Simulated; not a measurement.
Run report: Nb4N, single-point calculation

- system: Nb4N (slab, 5 atoms in the cell)
- method: DFT, PBE, plane waves, PAW, spin-polarised

The structure derives from an entry of the Crystallography Open Database. Figures and captions count atoms from 1; the log counts them from 0 in places.

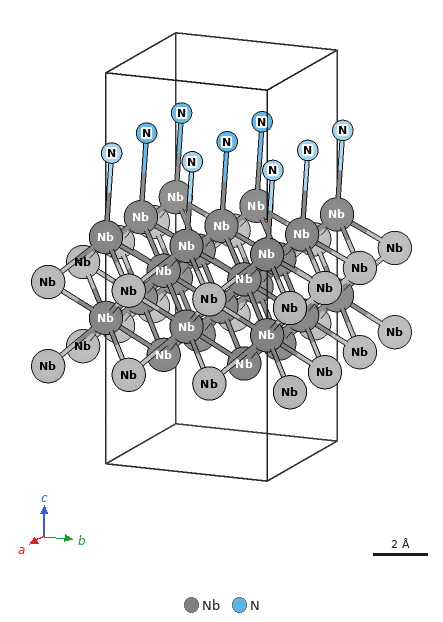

Fig. 1: The structure (ball-and-stick view of the 2 × 2 repeat of the cell, with the vacuum cut short, seen slightly off an axis; neighbours outside the cell are drawn fainter).

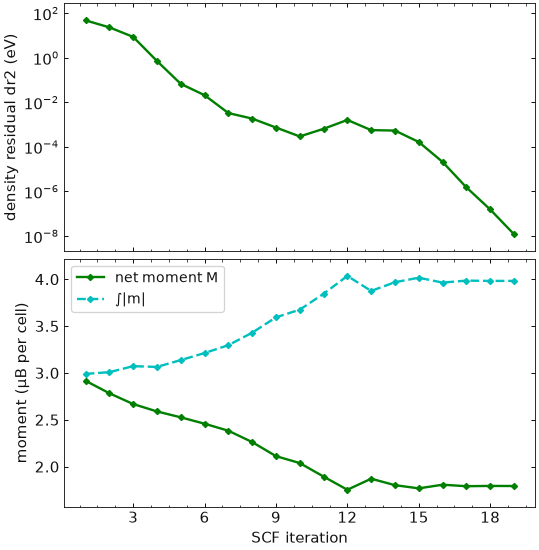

Fig. 2: Convergence of the self-consistent field: density residual dr2 and magnetic moment against the SCF iteration. The residual falls unevenly and jumps up by a factor of two or more 2 times on the way down. The net moment goes from 2.9 to 1.8 μB per cell.

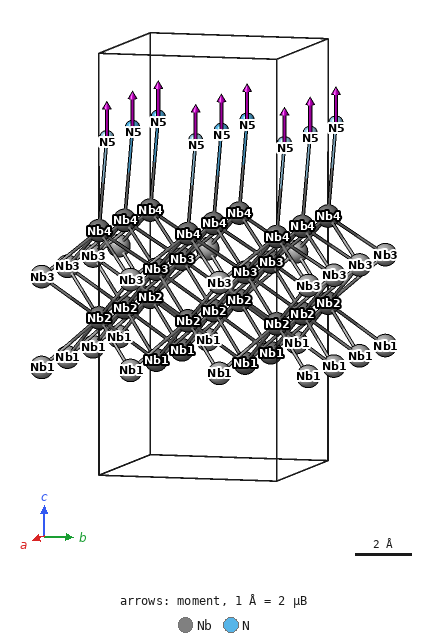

Fig. 3: Magnetic moments of the sites as pink arrows (ball-and-stick view of the 2 × 2 repeat of the cell, with the vacuum cut short, seen slightly off an axis; neighbours outside the cell are drawn fainter; atoms are numbered from 1 in the order of the input); small moments hardly show. The run is collinear, so the axis drawn is arbitrary. Site moments: N5 (2.67 μB); Nb1 (−0.41 μB); Nb4 (−0.30 μB). They are counted near the atoms and needn't add up to the moment of the cell.

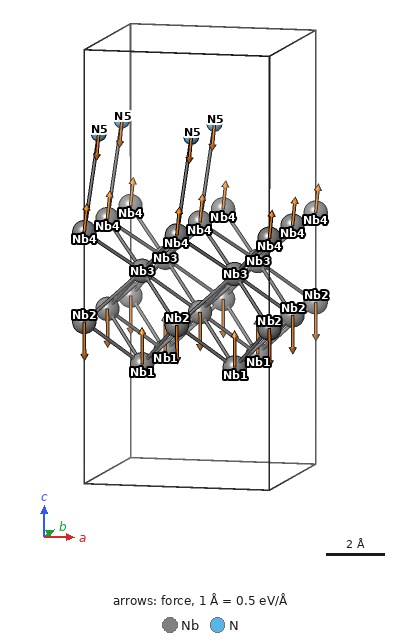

Fig. 4: Forces on the atoms as orange arrows (ball-and-stick view of the 2 × 2 repeat of the cell, with the vacuum cut short, seen slightly off an axis; atoms are numbered from 1 in the order of the input); the smallest are left out. The largest act on Nb2 (0.69 eV/Å); Nb1 (0.66 eV/Å); Nb4 (0.51 eV/Å); N5 (0.49 eV/Å). The geometry is not a stationary point of this energy.

The input and output of the run follow.

## The input
```yaml
crystal:
  lattice:
    - [3.3111160015, 0.0, 0.0]
    - [0.0, 3.3111160015, 0.0]
    - [0.0, 0.0, 21.7993006655]
  atoms:
    - { symbol: Nb, position: [0.5, 0.5, 0.1834921249] }
    - { symbol: Nb, position: [0.0, 0.0, 0.2594375887] }
    - { symbol: Nb, position: [0.5, 0.5, 0.3336918596] }
    - { symbol: Nb, position: [0.0, 0.0, 0.4036505941] }
    - { symbol: "N", position: [0.125, 0.125, 0.5600776306], spin: 3.0 }
basis:
  ecutwfc: "550 eV"
  precision: f64
kpoints:
  mp_grid: { grid: [10, 10, 1] }
hamiltonian:
  xc: pbe
scf:
  occupations: { method: gaussian, width: 0.1 }
  eigensolver: { kind: davidson }
output:
  forces: true
  eigenvalues: true
magnetization:
  spin_polarized: true
efield:
  axis: 3
  dipole_correction: true
  ramp_width: 0.04
```

Launch command:
```bash
dft run input.yaml --threads 1 --pin off --max-ram 3072MiB --backend cpu --events-out ev --progress --plain --runs-dir out
```

## Output
```
Engine: dft, aarch64-unknown-linux-gnu
Pseudopotentials: kind: paw
Pseudopotential: Nb, paw, valence charge 13, recommended cutoff 420 eV (normal), Nb.paw
Pseudopotential: N, paw, valence charge 5, recommended cutoff 420 eV (normal), N.paw
Functional definition: PBE
  parameter kappa = 0.804
  parameter beta = 0.06672455060314922
  exchange = pbe_x(kappa = kappa, mu = beta*pi^2/3)
  correlation = pbe_c(beta = beta)
Crystal: 5 atoms, lattice volume = 238.996 Å³
Basis set: ecut = 550 eV, 6955 PW (Γ), exchange–correlation on 54×54×360 points (8 copies of the dense FFT grid, shifted against one another)
Bands: 36, of which v1, the nominal top of the filled ones, is band 29 counted from 1 (28 counted from 0)
Symmetry: 2 space group operations
k-points: 31 of 100 (time reversal used)
Non-local potential: Nb, projectors of the file, l = 0: 3, l = 1: 2, l = 2: 2, l = 3: 1
Non-local potential: N, projectors of the file, l = 0: 2, l = 1: 2, l = 2: 1
PAW form: soft (Blöchl's): semilocal exchange-correlation on the pseudo side does not see the compensation charge
PAW one-centre angular grid: Nb, 590 points (default); XC on 64 Gauss nodes
PAW one-centre angular grid: N, 110 points (default); XC on 64 Gauss nodes
Initial density: superposition of atomic densities (neutral atoms: chi_scale 0, normalization atom)
Starting moments: Σ|m| = 3 μB on 1 of 5 sites
Initial wavefunctions: pseudopotential atomic-orbital guess
Functional: x = pbe(κ = 0.804, μ = 0.2195149727645171), c = pbe(β = 0.06672455060314922)
iter 1 solved again at ethr=8.25e-2 eV; its pass at ethr=1.00e-1 eV (dr2=4.70e1 eV) is discarded
SCF iter   1: F=—  HF=-18589.756650 eV  |F-HF|=—  |Δ(HF+E_count)|=         —  Δρ=2.94e-2 (↑2.94e-2 ↓2.88e-2)  dr2=4.70e1  dr2_m=1.64e-2  M=2.917 μB ∫|m|=2.991 μB  β_m=1.00  ethr=8.25e-2  p=-0.000 e·Å  D=-5.43e-8 V/Å  ΔV_dip=0.00 eV  dr2_dipole=5.47e-1  V_vac-E_F(+/−)=5.95/5.95 eV  ⟨swp⟩=2.0  Hψ=10600  notcnv=0
Mixer restart at iter 1: flushing history
efield: sawtooth ramp at fractional position 0.8518 (placed from the atoms, in the widest stretch of the axis that holds none; the zero of the levels goes with the place), width 0.0400; the density the first Hamiltonian is built on has a dipole p = -0.000 e·Å; the dipole correction subtracts the counter field D = -5.43e-8 V/Å, which shifts the + side's vacuum level by +0.00 eV against the − side's; the planar-averaged density in the ramp window peaks in size at 2.1e-7 e/Å³
preconditioner: auto → LDOS  [metal: Δε(μ)=0.028 eV  Ē_g=4.693 eV  σ=0.100 eV  W_gap=0.16  n_scr=42 (ndim 8)  ℏωp=12.0 eV  f_vac=0.491  D(μ)=6.91/eV (n_scr^D=50)]
spin=Collinear: LDOS preconditioning applied to the charge; magnetization (m = ρ↑ − ρ↓) channel mixes plain (no charge-response kernel on spin).
SCF iter   2: F=—  HF=-18586.311883 eV  |F-HF|=—  |Δ(HF+E_count)|=    3.44e0  Δρ=2.15e-2 (↑2.15e-2 ↓2.11e-2)  dr2=2.29e1  dr2_m=1.58e-3  M=2.784 μB ∫|m|=3.009 μB  β_m=0.56  ethr=8.25e-2  p=-0.078 e·Å  D=-5.93e-2 V/Å  ΔV_dip=1.29 eV  dr2_dipole=1.55e-1  V_vac-E_F(+/−)=5.76/4.47 eV  ⟨swp⟩=2.0  Hψ=4464  notcnv=0
density mixer auto → msr1: a metal under ldos (density of states about μ 1.87 of a free-electron gas's, 42 screened modes)
SCF iter   3: F=—  HF=-18584.805892 eV  |F-HF|=—  |Δ(HF+E_count)|=    1.51e0  Δρ=9.77e-3 (↑9.77e-3 ↓9.46e-3)  dr2=8.56e0  dr2_m=2.47e-2  M=2.669 μB ∫|m|=3.073 μB  β_m=0.69  ethr=4.03e-2  p=-0.224 e·Å  D=-1.70e-1 V/Å  ΔV_dip=3.70 eV  dr2_dipole=2.82e0  V_vac-E_F(+/−)=5.66/1.97 eV  ⟨swp⟩=5.1  Hψ=5580  notcnv=0
iter 4 solved again at ethr=1.34e-3 eV; its pass at ethr=1.50e-2 eV (dr2=7.65e-1 eV) is discarded
SCF iter   4: F=—  HF=-18584.582078 eV  |F-HF|=—  |Δ(HF+E_count)|=   2.24e-1  Δρ=3.85e-3 (↑3.85e-3 ↓3.65e-3)  dr2=7.09e-1  dr2_m=7.18e-3  M=2.590 μB ∫|m|=3.065 μB  β_m=0.81  ethr=1.34e-3  p=-0.160 e·Å  D=-1.21e-1 V/Å  ΔV_dip=2.64 eV  dr2_dipole=1.69e-1  V_vac-E_F(+/−)=5.66/3.03 eV  ⟨swp⟩=4.8  Hψ=9368  notcnv=0  defer=4
SCF iter   5: F=—  HF=-18584.588276 eV  |F-HF|=—  |Δ(HF+E_count)|=   6.20e-3  Δρ=1.29e-3 (↑1.29e-3 ↓9.82e-4)  dr2=6.66e-2  dr2_m=5.41e-4  M=2.527 μB ∫|m|=3.138 μB  β_m=0.79  ethr=1.24e-3  p=-0.139 e·Å  D=-1.06e-1 V/Å  ΔV_dip=2.30 eV  dr2_dipole=1.90e-2  V_vac-E_F(+/−)=5.75/3.45 eV  ⟨swp⟩=4.0  Hψ=4689  notcnv=0  defer=2
SCF iter   6: F=—  HF=-18584.591933 eV  |F-HF|=—  |Δ(HF+E_count)|=   3.66e-3  Δρ=1.03e-3 (↑1.03e-3 ↓5.33e-4)  dr2=2.07e-2  dr2_m=5.29e-4  M=2.459 μB ∫|m|=3.213 μB  β_m=0.90  ethr=1.17e-4  p=-0.131 e·Å  D=-9.91e-2 V/Å  ΔV_dip=2.16 eV  dr2_dipole=8.39e-4  V_vac-E_F(+/−)=5.80/3.64 eV  ⟨swp⟩=5.3  Hψ=5450  notcnv=0  defer=1
SCF iter   7: F=—  HF=-18584.592043 eV  |F-HF|=—  |Δ(HF+E_count)|=   1.10e-4  Δρ=6.67e-4 (↑6.67e-4 ↓4.41e-4)  dr2=3.26e-3  dr2_m=4.85e-4  M=2.384 μB ∫|m|=3.297 μB  β_m=0.95  ethr=3.63e-5  p=-0.129 e·Å  D=-9.75e-2 V/Å  ΔV_dip=2.13 eV  dr2_dipole=5.15e-4  V_vac-E_F(+/−)=5.81/3.69 eV  ⟨swp⟩=2.7  Hψ=4230  notcnv=0
SCF iter   8: F=—  HF=-18584.593726 eV  |F-HF|=—  |Δ(HF+E_count)|=   1.68e-3  Δρ=5.80e-4 (↑4.26e-4 ↓5.80e-4)  dr2=1.84e-3  dr2_m=4.99e-4  M=2.263 μB ∫|m|=3.430 μB  β_m=0.97  ethr=5.73e-6  p=-0.126 e·Å  D=-9.54e-2 V/Å  ΔV_dip=2.08 eV  dr2_dipole=6.38e-4  V_vac-E_F(+/−)=5.82/3.74 eV  ⟨swp⟩=4.0  Hψ=4975  notcnv=0
SCF iter   9: F=—  HF=-18584.595815 eV  |F-HF|=—  |Δ(HF+E_count)|=   2.09e-3  Δρ=4.90e-4 (↑4.29e-4 ↓4.90e-4)  dr2=7.31e-4  dr2_m=3.80e-4  M=2.113 μB ∫|m|=3.594 μB  β_m=0.99  ethr=3.23e-6  p=-0.126 e·Å  D=-9.55e-2 V/Å  ΔV_dip=2.08 eV  dr2_dipole=1.13e-4  V_vac-E_F(+/−)=5.81/3.73 eV  ⟨swp⟩=4.6  Hψ=5479  notcnv=0
SCF iter  10: F=—  HF=-18584.596766 eV  |F-HF|=—  |Δ(HF+E_count)|=   9.50e-4  Δρ=3.84e-4 (↑3.65e-4 ↓3.84e-4)  dr2=2.91e-4  dr2_m=2.86e-4  M=2.039 μB ∫|m|=3.676 μB  β_m=0.91  ethr=1.28e-6  p=-0.126 e·Å  D=-9.57e-2 V/Å  ΔV_dip=2.09 eV  dr2_dipole=1.27e-5  V_vac-E_F(+/−)=5.82/3.73 eV  ⟨swp⟩=4.6  Hψ=5466  notcnv=0
SCF iter  11: F=—  HF=-18584.598503 eV  |F-HF|=—  |Δ(HF+E_count)|=         —  Δρ=4.24e-4 (↑3.80e-4 ↓4.24e-4)  dr2=6.39e-4  dr2_m=3.24e-4  M=1.895 μB ∫|m|=3.845 μB  β_m=0.99  ethr=5.10e-7  p=-0.127 e·Å  D=-9.61e-2 V/Å  ΔV_dip=2.09 eV  dr2_dipole=1.26e-5  V_vac-E_F(+/−)=5.82/3.73 eV  ⟨swp⟩=5.5  Hψ=6633  notcnv=0
SCF iter  12: F=—  HF=-18584.598919 eV  |F-HF|=—  |Δ(HF+E_count)|=   4.16e-4  Δρ=4.38e-4 (↑4.38e-4 ↓4.10e-4)  dr2=1.60e-3  dr2_m=3.15e-4  M=1.754 μB ∫|m|=4.036 μB  β_m=0.84  ethr=5.10e-7  p=-0.128 e·Å  D=-9.71e-2 V/Å  ΔV_dip=2.12 eV  dr2_dipole=6.81e-5  V_vac-E_F(+/−)=5.83/3.71 eV  ⟨swp⟩=6.0  Hψ=7119  notcnv=0
SCF iter  13: F=—  HF=-18584.598731 eV  |F-HF|=—  |Δ(HF+E_count)|=   1.88e-4  Δρ=3.80e-4 (↑3.80e-4 ↓3.04e-4)  dr2=5.59e-4  dr2_m=2.38e-4  M=1.872 μB ∫|m|=3.876 μB  β_m=0.73  ethr=5.10e-7  p=-0.129 e·Å  D=-9.77e-2 V/Å  ΔV_dip=2.13 eV  dr2_dipole=6.40e-6  V_vac-E_F(+/−)=5.82/3.69 eV  ⟨swp⟩=5.6  Hψ=6927  notcnv=0
SCF iter  14: F=—  HF=-18584.598986 eV  |F-HF|=—  |Δ(HF+E_count)|=   2.55e-4  Δρ=1.26e-4 (↑1.26e-4 ↓8.52e-5)  dr2=5.34e-4  dr2_m=4.45e-6  M=1.803 μB ∫|m|=3.969 μB  β_m=0.62  ethr=5.10e-7  p=-0.130 e·Å  D=-9.81e-2 V/Å  ΔV_dip=2.14 eV  dr2_dipole=1.38e-5  V_vac-E_F(+/−)=5.81/3.68 eV  ⟨swp⟩=5.1  Hψ=6170  notcnv=0
SCF iter  15: F=—  HF=-18584.598990 eV  |F-HF|=—  |Δ(HF+E_count)|=   3.40e-6  Δρ=1.90e-4 (↑1.37e-4 ↓1.90e-4)  dr2=1.64e-4  dr2_m=5.27e-5  M=1.769 μB ∫|m|=4.017 μB  β_m=0.76  ethr=5.10e-7  p=-0.130 e·Å  D=-9.81e-2 V/Å  ΔV_dip=2.14 eV  dr2_dipole=1.07e-5  V_vac-E_F(+/−)=5.81/3.67 eV  ⟨swp⟩=4.6  Hψ=5258  notcnv=0
SCF iter  16: F=—  HF=-18584.599021 eV  |F-HF|=—  |Δ(HF+E_count)|=   3.10e-5  Δρ=7.52e-5 (↑7.52e-5 ↓6.81e-5)  dr2=2.09e-5  dr2_m=1.06e-5  M=1.808 μB ∫|m|=3.965 μB  β_m=0.77  ethr=2.88e-7  p=-0.130 e·Å  D=-9.83e-2 V/Å  ΔV_dip=2.14 eV  dr2_dipole=1.62e-5  V_vac-E_F(+/−)=5.81/3.67 eV  ⟨swp⟩=5.0  Hψ=5803  notcnv=0
SCF iter  17: F=—  HF=-18584.599030 eV  |F-HF|=—  |Δ(HF+E_count)|=   9.56e-6  Δρ=1.59e-5 (↑1.59e-5 ↓1.42e-5)  dr2=1.51e-6  dr2_m=3.90e-7  M=1.792 μB ∫|m|=3.986 μB  β_m=0.73  ethr=3.67e-8  p=-0.130 e·Å  D=-9.86e-2 V/Å  ΔV_dip=2.15 eV  dr2_dipole=8.87e-7  V_vac-E_F(+/−)=5.81/3.67 eV  ⟨swp⟩=5.3  Hψ=6082  notcnv=0
SCF iter  18: F=—  HF=-18584.599031 eV  |F-HF|=—  |Δ(HF+E_count)|=   3.11e-7  Δρ=4.41e-6 (↑3.89e-6 ↓4.41e-6)  dr2=1.54e-7  dr2_m=2.91e-8  M=1.795 μB ∫|m|=3.983 μB  β_m=0.78  ethr=2.65e-9  p=-0.130 e·Å  D=-9.86e-2 V/Å  ΔV_dip=2.15 eV  dr2_dipole=8.93e-8  V_vac-E_F(+/−)=5.82/3.66 eV  ⟨swp⟩=4.7  Hψ=5392  notcnv=0
SCF iter  19: F=-18584.599031 eV  HF=-18584.599031 eV  |F-HF|=2.45e-9  |Δ(HF+E_count)|=   1.41e-7  Δρ=1.45e-6 (↑1.31e-6 ↓1.45e-6)  dr2=1.19e-8  dr2_m=2.99e-9  M=1.794 μB ∫|m|=3.983 μB  ethr=2.70e-10  p=-0.130 e·Å  D=-9.87e-2 V/Å  ΔV_dip=2.15 eV  dr2_dipole=1.38e-10  V_vac-E_F(+/−)=5.82/3.66 eV  ⟨swp⟩=4.3  Hψ=5094  notcnv=0
SCF 1 converged in 19 iterations: F = -18584.599031 eV  dr2 = 1.19e-8
  Residual-converged pass: ⟨swp⟩=3.5  Hψ=4617  notcnv=0  max |occ|·‖R‖ = 6.7e-6 eV (tolerance 6.7e-6 eV)  dr2=1.18e-8  dr2_m=3.22e-9  dr2_onsite=5.96e-10  max |Δocc| = 6.4e-9
  greatest PAW one-centre occupation: 0.998 electrons in one spin orbital (limit 2), on the Nb atom at site 1 (counted from 0), in its partial waves of l = 0
SCF converged after 19 iterations
Magnetization: 1.7944 μB (29.3972 up, 27.6028 down)
Absolute magnetization: 3.9843 μB (∫|ρ↑−ρ↓|, with the PAW one-centre terms)
Spin contamination: 1.0675 ħ² per cell (⟨S²⟩ above its minimum at these occupations)
Per-site moments (μB) at R_I (Å): [(-0.4084547049749449, 1.1828481107385531), (0.024699518686312608, 1.1741336781670986), (0.033322276307502806, 1.1526055060971772), (-0.3032339427497453, 1.1526055060971772), (2.668876841292496, 1.3658353506187502)]
Free energy (F): -18584.599031 eV
Harris-Foulkes:  -18584.599031 eV  (|F-HF|=2.45e-9)
Internal energy: -18584.565483 eV  (E = F + TS)
E sigma→0 (E₀):  -18584.582257 eV
Entropy (-TS):   -0.033548 eV (-6.710 meV/atom)
Fermi energy:    2.692986 eV
Dipole field:    D = -0.098699 V/Å  (p = -0.130360 e·Å, saw-weighted, corrected)
Work function:   Φ+ = 5.8151 eV   Φ− = 3.6634 eV
Levels:          The Fermi level and band energies are counted from a zero that moves with the ramp; work functions are not
--- Per-component energies (eV) ---
  E_band       = -1092.241753
  E_kinetic    = 1689.128079
  E_local      = -42501.805391  (includes V_loc(G=0)·N_el)
  E_nonlocal   = 530.851095
  E_hartree    = 20280.742957
  E_xc         = -753.209417
  E_vxc        = -915.707098  (∫ρ·V_xc dr)
  E_paw        = -12420.572140  (= ΣΔE_a)
  E_vpaw       = -449.640214  (= ΣTr[D̂ρ^β])
  E_aug_tail   = 0.000020  (compensation charges beyond the density's cutoff)
  E_efield     = 0.006434  (sawtooth field / dipole correction)
  E_vefield    = -6.545116  (∫n·V_field dr)
  E_ewald      = 14590.292880
  E_smearing   = -0.033548  (= −TS)
  E_closure    = 0.000000  (closes the sum)
  Σ components = -18584.599031   (vs F -18584.599031, Δ=0.00e0)
--- Forces (eV/Å), atoms counted from 1 ---
  atom   1  Nb    -0.00157788    -0.00157788     0.65715929
  atom   2  Nb     0.00387055     0.00387055    -0.69201903
  atom   3  Nb    -0.00741900    -0.00741900     0.00752103
  atom   4  Nb     0.04105889     0.04105889     0.50979680
  atom   5  N     -0.03593834    -0.03593834    -0.48244110
  max |Σ_I F_I| component: 1.70e-5 eV/Å
--- Band table (eV; the first three rows and the last of 62) ---
  k-point 0 ↑: bands = ["-52.2604", "-52.2456", "-51.7986", "-51.5321", "-28.4332", "-28.3778", "-28.3220", "-28.3212", "-28.2224", "-28.2220", "-28.0002", "-27.7685", "-27.7682", "-27.4738", "-27.3335", "-27.3332", "-11.6754", "-2.7036", "-1.0565", "-0.9974", "-0.6293", "-0.2422", "0.2307", "0.3683", "0.6156", "0.6157", "2.5469", "2.8565", "2.8569", "2.9203", "2.9302", "3.1500", "3.1516", "4.1020", "4.1269", "4.3306"]
  k-point 1 ↑: bands = ["-52.2559", "-52.2421", "-51.7954", "-51.5366", "-28.4675", "-28.3759", "-28.3225", "-28.3050", "-28.2941", "-28.2143", "-27.9526", "-27.8024", "-27.7696", "-27.4463", "-27.3508", "-27.3502", "-11.6547", "-2.5161", "-0.9485", "-0.8614", "-0.5011", "-0.2168", "0.1932", "0.4728", "0.5482", "0.6261", "2.2958", "2.4679", "2.6962", "2.7793", "3.1493", "3.2296", "3.3830", "3.6991", "4.0259", "4.7044"]
  k-point 2 ↑: bands = ["-52.2443", "-52.2326", "-51.7863", "-51.5494", "-28.5343", "-28.4350", "-28.3682", "-28.3480", "-28.2595", "-28.1927", "-27.9021", "-27.8486", "-27.7718", "-27.4067", "-27.3988", "-27.3810", "-11.5996", "-2.0007", "-0.7449", "-0.5592", "-0.1978", "-0.0696", "0.0332", "0.1606", "0.6541", "1.1586", "1.9520", "2.1633", "2.1780", "2.6537", "3.0238", "3.3269", "3.4854", "3.6774", "4.4198", "4.9736"]
  k-point 30 ↓: bands = ["-52.4708", "-52.3941", "-51.7158", "-51.5493", "-28.8381", "-28.8379", "-28.7249", "-28.7246", "-28.6169", "-28.5770", "-28.0177", "-28.0175", "-27.8215", "-27.6953", "-27.3892", "-27.3890", "-6.9371", "-0.5987", "-0.5979", "0.7642", "0.8253", "0.8254", "0.8360", "1.0938", "1.0944", "2.1804", "2.1807", "3.4592", "3.4818", "3.7722", "4.5504", "4.5600", "4.6392", "5.0316", "5.6542", "5.6711"]
```

## Key numbers

| quantity | value |
| --- | --- |
| outcome | converged |
| electrons treated | 57 |
| free energy | −18584.5990 eV |
| Fermi energy | 2.693 eV |
| gap on the k-point mesh | none (metallic) |
| net moment of the cell | 1.79 μB |
| integrated absolute moment | 3.98 μB |
| largest force (length of the vector) | 0.692 eV/Å |
| hardware | 1 thread of Arm Neoverse V1, 24 GiB of memory available, shared host |
| wall time | 3.8 min |
| peak memory | 0.75 GiB |

## Remarks

Settings chosen away from the usual ones: scf.eigensolver.kind set to davidson; basis.precision set to f64; basis.ecutwfc set to 550 eV (from 420); kpoints.mp_grid.grid set to [10, 10, 1] (from [8, 8, 1]). The program warns: the state was not tested for a lower one.
